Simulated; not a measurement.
MgO (Fm-3m): refractive index against wavelength

The refractive index of MgO (Fm-3m) below the direct gap (4.71 eV on the mesh) is read from one computed spectrum, n = √(Re ε).

The structure is cubic, space group Fm-3m (No. 225). The conventional cell has a = 4.217 Å, b = 4.217 Å, c = 4.217 Å, α = 90.00°, β = 90.00°, γ = 90.00°. Mg on site a is surrounded by 6 O at 2.11 Å. O on site b has 6 Mg at 2.11 Å as nearest neighbours.

Method: PBE, independent particles, k-mesh 10×10×10 with interpolation inside its cells, Gaussian parameter 0.1 eV.

Launch of the response step: `dft run input.yaml --threads 4 --pin off --max-ram 8192MiB --backend cpu --events-out ev --progress --plain --runs-dir out`. The run took 2 s, on 4 threads of Intel(R) Xeon(R) Platinum 8488C (Sapphire Rapids), with other jobs on the host.

| wavelength (nm) | photon energy E (eV) | n |
| --- | --- | --- |
| 1064 | 1.165 | 1.8144 |
| 850 | 1.459 | 1.8192 |
| 700 | 1.771 | 1.8256 |
| 633 | 1.959 | 1.8303 |
| 532 | 2.331 | 1.8411 |
| 450 | 2.755 | 1.8570 |
| 405 | 3.061 | ? |

In the single-oscillator model n² − 1 = E₀E_d/(E₀² − E²), so 1/(n² − 1) = E₀/E_d − E²/(E₀E_d) is linear in E².

Working, on the rows shown:

| x = E² (eV²) | y = 1/(n² − 1) |
| --- | --- |
| 1.35784 | 0.436291 |
| 2.12762 | 0.432996 |
| 3.13716 | 0.428667 |
| 3.83641 | 0.425532 |
| 5.43137 | 0.418471 |
| 7.59115 | 0.408422 |

Means: x̄ = 3.9136, ȳ = 0.42506. Σ(x − x̄)(y − ȳ) = -0.1169, Σ(x − x̄)² = 26.16. Slope = -0.1169 / 26.16 = -0.004469; intercept = ȳ − slope · x̄ = 0.44255. Turned back into n, the line misses the rows shown by at most 0.00033.

Problem. Predict the last column of the withheld row from the fit.

Solution. At x = 9.3718 the line gives y = 0.40067, that is 1.8697. The run gave 1.8711, so the extrapolation is off by 0.0014, 2 % of the range in the table.

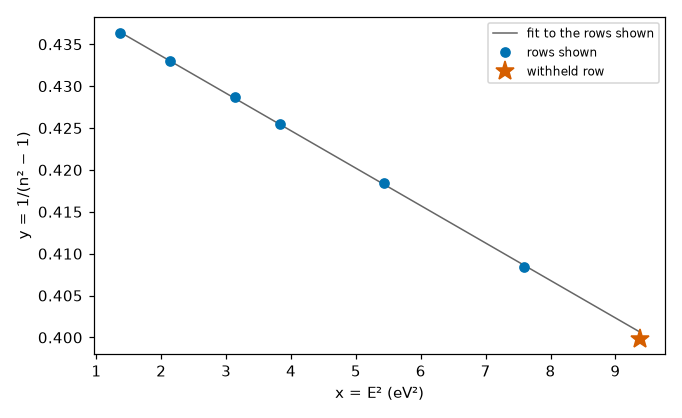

Refitted with all rows, the slope is -0.004544 and the intercept 0.44279. These give E₀ = √(intercept/−slope) = 9.87 eV and E_d = E₀/intercept = 22.3 eV; E₀ is 2.1 times the direct gap. The electronic limit at long wavelengths, without lattice vibrations, is n = √(1 + 1/intercept) = 1.805. The cell comes from an older database entry, whose edges can be off by a per cent or so. Excitons are left out and so are local fields; PBE gaps are as a rule too small.
